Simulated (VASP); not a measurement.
# Run report: Sc, geometry relaxation (part 1 of 2)

- system: Sc (Fm-3m, 1 atom in the cell)
- method: Kohn-Sham DFT of a periodic cell, PBEsol, VASP PAW PBE potentials, recommended, no spin polarisation (VASP 6.6.1)

The structure derives from an entry of the Crystallography Open Database.

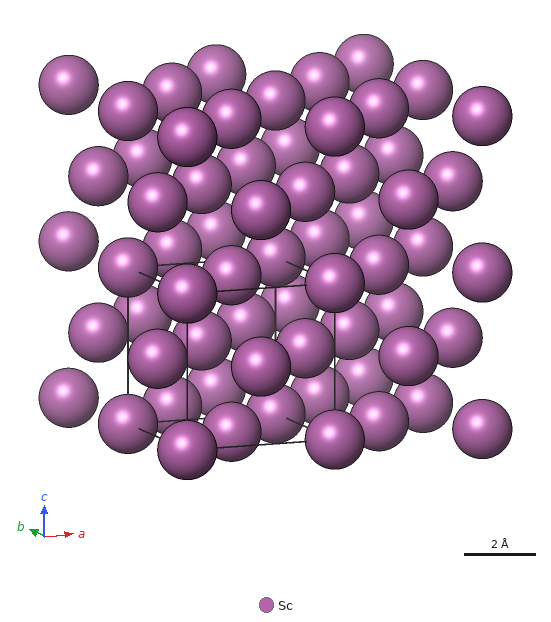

The starting structure (spheres-only view of the cell 4 times as large as that of the calculation, set on its symmetry axes, repeated 2 × 2 × 2, seen slightly off an axis). An atom can appear more than once, as a periodic image.

INCAR:
```
SYSTEM = Sc
ALGO = Fast
EDIFF = 1E-7
EDIFFG = -0.005
ENCUT = 600
GGA = PS
IBRION = 2
ISIF = 3
ISMEAR = 0
LASPH = .True.
LCHARG = .False.
LREAL = .False.
LWAVE = .False.
NELM = 100
NSW = 100
PREC = Accurate
SIGMA = 0.1
```

KPOINTS:
```
k-points
0
Gamma
  16 16 16
  0 0 0
```

POSCAR:
```
Sc
1.0
    0.0000000000      2.2705000000      2.2705000000
    2.2705000000      0.0000000000      2.2705000000
    2.2705000000      2.2705000000      0.0000000000
Sc
1
Direct
    0.0000000000      0.0000000000      0.0000000000
```

Machine: 1 thread of AMD EPYC (Zen 4), 64 GiB of memory available, shared host.

Command:
```bash
cat potpaw_PBE.64/Sc_sv/POTCAR > POTCAR
mpirun -np 1 vasp_std > vasp.out
```

OSZICAR:
```
N       E                     dE             d eps       ncg     rms          rms(c)
DAV:   1     0.778515570313E+02    0.77852E+02   -0.57334E+03  2618   0.133E+03
DAV:   2    -0.552361518567E+01   -0.83375E+02   -0.82760E+02  2644   0.344E+02
DAV:   3    -0.726620504190E+01   -0.17426E+01   -0.16855E+01  3797   0.642E+01
DAV:   4    -0.729209884943E+01   -0.25894E-01   -0.25604E-01  3886   0.573E+00
DAV:   5    -0.729229030491E+01   -0.19146E-03   -0.19139E-03  4052   0.426E-01    0.583E+00
RMM:   6    -0.660841922865E+01    0.68387E+00   -0.92638E-01  2696   0.177E+01    0.191E+00
RMM:   7    -0.658333341729E+01    0.25086E-01   -0.18662E+00  2923   0.145E+01    0.114E+00
RMM:   8    -0.655961936830E+01    0.23714E-01   -0.13793E-01  2736   0.664E+00    0.482E-01
RMM:   9    -0.656305888785E+01   -0.34395E-02   -0.56633E-02  2975   0.218E+00    0.979E-02
RMM:  10    -0.656381987566E+01   -0.76099E-03   -0.98688E-03  3056   0.822E-01    0.369E-02
RMM:  11    -0.656402391809E+01   -0.20404E-03   -0.23314E-03  3229   0.313E-01    0.272E-02
RMM:  12    -0.656405473768E+01   -0.30820E-04   -0.48532E-04  2912   0.243E-01    0.752E-03
RMM:  13    -0.656407088439E+01   -0.16147E-04   -0.15884E-04  3215   0.982E-02    0.338E-03
RMM:  14    -0.656407238372E+01   -0.14993E-05   -0.28852E-05  2971   0.406E-02    0.105E-03
RMM:  15    -0.656407306021E+01   -0.67649E-06   -0.81669E-06  2515   0.189E-02    0.231E-04
RMM:  16    -0.656407331730E+01   -0.25709E-06   -0.19478E-06  2155   0.963E-03    0.255E-04
RMM:  17    -0.656407338541E+01   -0.68105E-07   -0.57804E-07  2027   0.659E-03
   1 F= -.65640734E+01 E0= -.65594348E+01  d E =-.656407E+01
       N       E                     dE             d eps       ncg     rms          rms(c)
DAV:   1    -0.657477961820E+01   -0.10706E-01   -0.30591E-01  3693   0.975E+00    0.703E-01
RMM:   2    -0.656405295453E+01    0.10727E-01   -0.19502E-02  2707   0.261E+00    0.241E-01
RMM:   3    -0.656455912962E+01   -0.50618E-03   -0.26817E-02  2964   0.179E+00    0.133E-01
RMM:   4    -0.656434393163E+01    0.21520E-03   -0.14142E-03  2955   0.593E-01    0.545E-02
RMM:   5    -0.656432432975E+01    0.19602E-04   -0.61876E-04  2999   0.306E-01    0.132E-02
RMM:   6    -0.656433504021E+01   -0.10710E-04   -0.11484E-04  3227   0.130E-01    0.522E-03
RMM:   7    -0.656433641876E+01   -0.13786E-05   -0.17652E-05  3033   0.494E-02    0.316E-03
RMM:   8    -0.656433719327E+01   -0.77451E-06   -0.83131E-06  2887   0.381E-02    0.241E-03
RMM:   9    -0.656433707817E+01    0.11511E-06   -0.16070E-06  2520   0.195E-02    0.114E-03
RMM:  10    -0.656433710744E+01   -0.29271E-07   -0.43939E-07  2121   0.104E-02
   2 F= -.65643371E+01 E0= -.65596213E+01  d E =-.263722E-03
       N       E                     dE             d eps       ncg     rms          rms(c)
DAV:   1    -0.656461444781E+01   -0.27737E-03   -0.78410E-03  3751   0.156E+00    0.113E-01
RMM:   2    -0.656433766027E+01    0.27679E-03   -0.49894E-04  2711   0.418E-01    0.390E-02
RMM:   3    -0.656434986860E+01   -0.12208E-04   -0.68634E-04  2966   0.287E-01    0.214E-02
RMM:   4    -0.656434458904E+01    0.52796E-05   -0.36003E-05  2971   0.940E-02    0.844E-03
RMM:   5    -0.656434458954E+01   -0.49704E-09   -0.16216E-05  2974   0.472E-02    0.194E-03
RMM:   6    -0.656434492675E+01   -0.33721E-06   -0.30077E-06  2884   0.220E-02    0.871E-04
RMM:   7    -0.656434494956E+01   -0.22809E-07   -0.48589E-07  2119   0.103E-02
   3 F= -.65643449E+01 E0= -.65596419E+01  d E =-.271564E-03
```

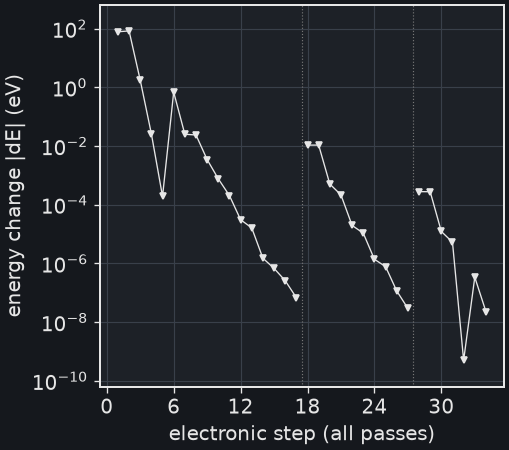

Convergence of the self-consistent field: energy change |dE| against the electronic step. Each stretch between dotted lines is the SCF of one geometry step of a relaxation. The 3 ionic steps take 7 to 17 electronic steps each. The density is held fixed in the first few steps, and dE rises again when its update begins.

Parts of OUTCAR:
```
SYSTEM = Sc
   EDIFF = 1E-7
   EDIFFG = -0.005
   ENCUT = 600
   GGA = PS
   IBRION = 2
   ISIF = 3
   ISMEAR = 0
   LASPH = .True.
   LREAL = .False.
   NELM = 100
   NSW = 100
   PREC = Accurate

 ion  position               nearest neighbor table
   1  0.000  0.000  0.000-

  LATTYP: Found a face centered cubic cell.
 ALAT       =     4.5410000000

  Lattice vectors:

 A1 = (   0.0000000000,   2.2705000000,   2.2705000000)
 A2 = (   2.2705000000,   0.0000000000,   2.2705000000)
 A3 = (   2.2705000000,   2.2705000000,   0.0000000000)

Analysis of symmetry for initial positions (statically):
=====================================================================
 Subroutine PRICEL returns:
 Original cell was already a primitive cell.

 Routine SETGRP: Setting up the symmetry group for a
 face centered cubic supercell.

 Subroutine GETGRP returns: Found 48 space group operations
 (whereof 48 operations were pure point group operations)
 out of a pool of 48 trial point group operations.

The static configuration has the point symmetry O_h .

Analysis of symmetry for dynamics (positions and initial velocities):
=====================================================================
 Subroutine PRICEL returns:
 Original cell was already a primitive cell.

 Routine SETGRP: Setting up the symmetry group for a
 face centered cubic supercell.

 Subroutine GETGRP returns: Found 48 space group operations
 (whereof 48 operations were pure point group operations)
 out of a pool of 48 trial point group operations.

The dynamic configuration has the point symmetry O_h .

 Subroutine INISYM returns: Found 48 space group operations
 (whereof 48 operations are pure point group operations),
 and found     1 'primitive' translations

----------------------------------------------------------------------------------------

                                     Primitive cell

  volume of cell :      23.4096

  direct lattice vectors                    reciprocal lattice vectors
     0.000000000  2.270500000  2.270500000    -0.220215811  0.220215811  0.220215811
     2.270500000  0.000000000  2.270500000     0.220215811 -0.220215811  0.220215811
     2.270500000  2.270500000  0.000000000     0.220215811  0.220215811 -0.220215811

  length of vectors
     3.210971893  3.210971893  3.210971893     0.381424974  0.381424974  0.381424974

  position of ions in fractional coordinates (direct lattice)
     0.000000000  0.000000000  0.000000000

  ion indices of the primitive-cell ions
   primitive index   ion index
                 1           1

----------------------------------------------------------------------------------------

 KPOINTS: k-points

Automatic generation of k-mesh.
 Grid dimensions read from file:
 generate k-points for:   16   16   16

 Generating k-lattice:

  Cartesian coordinates                     Fractional coordinates (reciprocal lattice)
    -0.013763488  0.013763488  0.013763488     0.062500000  0.000000000  0.000000000
     0.013763488 -0.013763488  0.013763488     0.000000000  0.062500000  0.000000000
     0.013763488  0.013763488 -0.013763488     0.000000000  0.000000000  0.062500000

  Length of vectors
     0.023839061  0.023839061  0.023839061

  Shift w.r.t. Gamma in fractional coordinates (k-lattice)
     0.000000000  0.000000000  0.000000000

 Subroutine IBZKPT returns following result:
 ===========================================

 Found    145 irreducible k-points:

 Following reciprocal coordinates:
            Coordinates               Weight
  0.000000  0.000000  0.000000      1.000000
  0.062500  0.000000  0.000000      8.000000
  0.125000  0.000000  0.000000      8.000000
  0.187500  0.000000  0.000000      8.000000
  0.250000  0.000000  0.000000      8.000000
  0.312500  0.000000  0.000000      8.000000
  0.375000  0.000000  0.000000      8.000000
  0.437500  0.000000  0.000000      8.000000
  0.500000  0.000000  0.000000      4.000000
  0.062500  0.062500  0.000000      6.000000
  0.125000  0.062500  0.000000     24.000000
  0.187500  0.062500  0.000000     24.000000
  0.250000  0.062500  0.000000     24.000000
  0.312500  0.062500  0.000000     24.000000
  0.375000  0.062500  0.000000     24.000000
  0.437500  0.062500  0.000000     24.000000
  0.500000  0.062500  0.000000     24.000000
 -0.437500  0.062500  0.000000     24.000000
 -0.375000  0.062500  0.000000     24.000000
 -0.312500  0.062500  0.000000     24.000000
 -0.250000  0.062500  0.000000     24.000000
 -0.187500  0.062500  0.000000     24.000000
 -0.125000  0.062500  0.000000     24.000000
 -0.062500  0.062500  0.000000     12.000000
 [... further k-points ...]
   k-points           NKPTS =    145   k-points in BZ     NKDIM =    145   number of bands    NBANDS=      9
   number of dos      NEDOS =    301   number of ions     NIONS =      1
   total plane-waves  NPLWV =  21952
   dimension x,y,z NGX =    28 NGY =   28 NGZ =   28
   dimension x,y,z NGXF=    56 NGYF=   56 NGZF=   56
   ions per type =               1
   NGX,Y,Z   is equivalent  to a cutoff of  14.50, 14.50, 14.50 a.u.
   NGXF,Y,Z  is equivalent  to a cutoff of  28.99, 28.99, 28.99 a.u.
 SYSTEM =  Sc
   PREC   = accura    normal or accurate (medium, high low for compatibility)
   ISTART =      0    job   : 0-new  1-cont  2-samecut
   ICHARG =      2    charge: 1-file 2-atom 10-const
   ISPIN  =      1    spin polarized calculation?
   LNONCOLLINEAR =      F non collinear calculations
   LSORBIT =      F    spin-orbit coupling
   LASPH  =      T    aspherical Exc in radial PAW
   ENCUT  =  600.0 eV  44.10 Ry    6.64 a.u.   6.41  6.41  6.41*2*pi/ulx,y,z
   NELM   =    100;   NELMIN=  2; NELMDL= -5     # of ELM steps
   EDIFF  = 0.1E-06   stopping-criterion for ELM
   LREAL  =      F    real-space projection
   EDIFFG = -.5E-02   stopping-criterion for IOM
   NSW    =    100    number of steps for IOM
   IBRION =      2    ionic relax: 0-MD 1-quasi-New 2-CG
   NFREE  =      1    steps in history (QN), initial steepest desc. (CG)
   ISIF   =      3    stress and relaxation
   ISYM   =      2    0-nonsym 1-usesym 2-fastsym
   POTIM  = 0.5000    time-step for ionic-motion
   TEBEG  =    0.0;   TEEND  =   0.0 temperature during run
   PSTRESS=    0.0 pullay stress
   NELECT =      11.0000    total number of electrons
   NUPDOWN=      -1.0000    fix difference up-down
   EMIN   =  10.00;   EMAX   =-10.00  energy-range for DOS
   EFERMI =   0.00;   METHOD = LEGACY
   ISMEAR =     0;   SIGMA  =   0.10  broadening in eV -4-tet -1-fermi 0-gaus
   EFERMI_NEDOS =   21; number of points for ismear=-14 and -15
   IALGO  =     68    algorithm
   IMIX   =      4    mixing-type and parameters
     AMIX     =   0.40;   BMIX     =  1.00
     AMIX_MAG =   1.60;   BMIX_MAG =  1.00
  volume/ion in A,a.u.               =      23.41       157.98
  Fermi-wavevector in a.u.,A,eV,Ry     =   1.272744  2.405136 22.039751  1.619876
  Thomas-Fermi vector in A             =   2.405605
   LORBIT       =      0    0 simple, 1 ext, 2 COOP (PROOUT), +10 PAW based schemes
   GGA     = PS    functional components
   LHFCALC =     F    Hartree Fock is set to
   AEXX    =    0.0000 exact exchange contribution
   IVDW    =     0    specifies the selected vdW correction
   LEPSILON=     F    determine dielectric tensor
   LRPA    =     F    only Hartree local field effects (RPA)
 conjugate gradient relaxation of ions
```

Timing: the PBEsol cell relaxation behind this took 72 s (wall time) on one MPI rank of AMD EPYC 9R14 (Zen 4). The machine was shared with other jobs.
